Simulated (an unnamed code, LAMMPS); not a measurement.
# Gap against volume in glassy CaAl2SiO6 (110 atoms)

Density of this cell: 2.81 g/cm³. The cell holds 110 atoms: 22 Al, 11 Ca, 66 O and 11 Si. Cell: a = 11.010 Å, b = 11.304 Å, c = 11.398 Å, α = 89.7°, β = 89.5°, γ = 88.9°. The starting structure: 110 atoms (22 Al, 11 Ca, 66 O, 11 Si) placed at random at 2.9 g/cm³, melted at 4500 K for 20 ps at fixed volume with the Morse and Coulomb pair potential with partial charges (Pedone, Malavasi, Menziani, Cormack and Segre, J. Phys. Chem. B 110, 11780 (2006)). Quenched from 4500 K to 300 K at 10 K/ps and fixed volume, held 20 ps at zero pressure.

Calculated with the unnamed code: Kohn-Sham DFT, PBE, PAW (set soft_2), plane waves; cutoff 420 eV, Γ point, fermi-dirac smearing of 0.05 eV. The relaxed cell was scaled evenly and the atoms were relaxed at each volume. The gap is that between the highest filled and the lowest empty Kohn-Sham level on the run's k-points.

```
volume (Å³/atom)  gap (eV)
          11.603               3.825
          12.119                   ?
          12.506               3.592
          12.892               3.507
          13.279               3.340
          13.666               3.211
```

Task: Fit a straight line in ln V to the rows given and interpolate to the withheld row.

**Working.**

A volume deformation potential makes the spacing linear in u = ln(V/V0), with V0 = 12.892 Å³ the relaxed volume; v is the spacing.

```
u = ln(V/V0)  v (eV)
   -0.105359  3.8255
  -0.0304584  3.5922
           0  3.5071
   0.0295584  3.3397
   0.0582690  3.2106
```

With n = 5: mean u = -0.00959805, mean v = 3.49502, Σ(u − ū)² = 0.015837, Σ(u − ū)(v − v̄) = -0.058943. Slope b = -0.058943 / 0.015837 = -3.7219; intercept a = v̄ − b ū = 3.4593.

At the withheld volume u = -0.06188, and v = a + b u.

Prediction at 12.119: 3.690 eV. The run gave 3.709 eV, so the fit is low by 0.019 eV (0.52 % of the value).

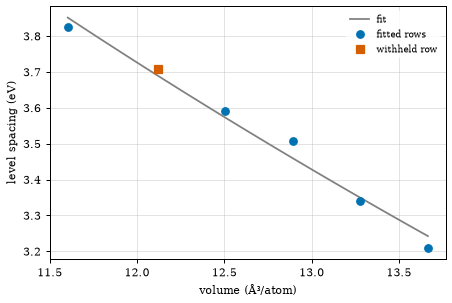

The fit, the rows that it rests on and the withheld row.

The slope, -3.72 eV, says that the spacing narrows on expansion. Among the rows given, the largest miss of the fit is at 12.892, by 0.048 eV (7.8 % of the range of the table).

Limits: The table spans 16 % in volume, wide for a linear law. Semilocal functionals tend to put gaps under measured ones. Only the Γ point is sampled. Atoms move by up to 1.1 Å in these relaxations, so the structure changes along the series. Defect or tail levels can set the spacing of a disordered cell.

Measured cost of this study's runs, whether or not they are used above (unnamed code, PBE, CaAl2SiO6, 110 atoms, k-mesh 1×1×1, cutoff 420 eV), all on 4 threads of Intel Xeon Platinum 8375C at 2.90GHz (Ice Lake), shared host:

| run | runs | wall time |
| --- | --- | --- |
| SCF and DOS | 1 | 25 s |
| relaxation of atoms | 5 | 2.4 to 6.4 min each |

[Logs are printed without paths, hosts, clocks, repeated set-up lines and the standing remarks that a program may print on its own settings, such as how far it seeks lower states.]

[Hosts, paths, dates, database ids (printed as entryN), source tags and the programs' standing remarks are cut or masked in the printed files.]
